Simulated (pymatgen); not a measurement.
# Sr₂Co₂O₅ seen with X-rays and with neutrons

Sr₂Co₂O₅ (space group P4/mmm, No. 123), with a = 5.600 Å and c = 3.709 Å (computed by DFT). Both patterns were computed from this one structure by kinematic theory, for Cu Kα radiation (1.5418 Å) and neutrons of 1 Å (nuclear scattering alone). The axis d doesn’t depend on the wavelength, so lines of the same planes stand at the same place.

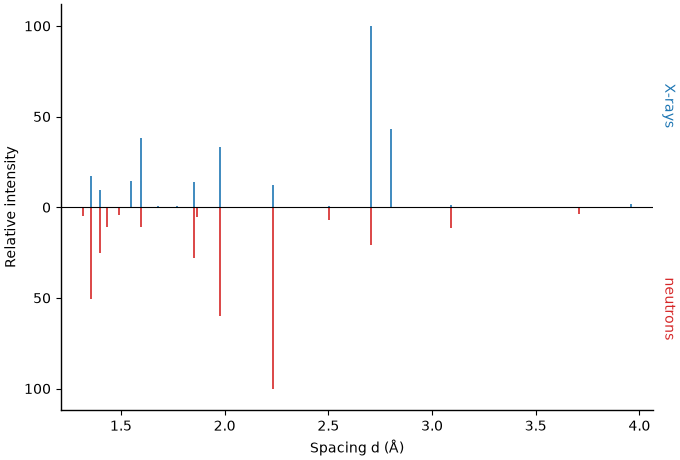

In the range that both cover, (111) (d = 2.707 Å) is the strongest line with X-rays and (201) (d = 2.235 Å) with neutrons. (201) goes from 12 % with X-rays to 100 % with neutrons. (111) goes from 100 % with X-rays to 21 % with neutrons. X-rays scatter from electrons, so Sr with 38 of them outweighs O with 8, and the atoms' scattering falls off towards small d. Neutrons scatter from nuclei, without such a fall-off, and with scattering lengths that have nothing to do with the number of electrons: 7.0 fm for Sr, 2.5 fm for Co and 5.8 fm for O. The X-ray pattern was computed with the atoms at rest, the neutron pattern with B factors of 0.8 to 1.1 Å². Both patterns are scaled to their strongest line in the range shown, and some weak lines are left out. The run says nothing on whether this crystal structure is the stable one.

Run times and hardware (pymatgen, Sr2Co2O5), all on 1 thread of Arm Neoverse N1, shared host:

| run | wall time |
| --- | --- |
| X-ray powder pattern | 2.1 s |
| neutron powder pattern | 2.2 s |
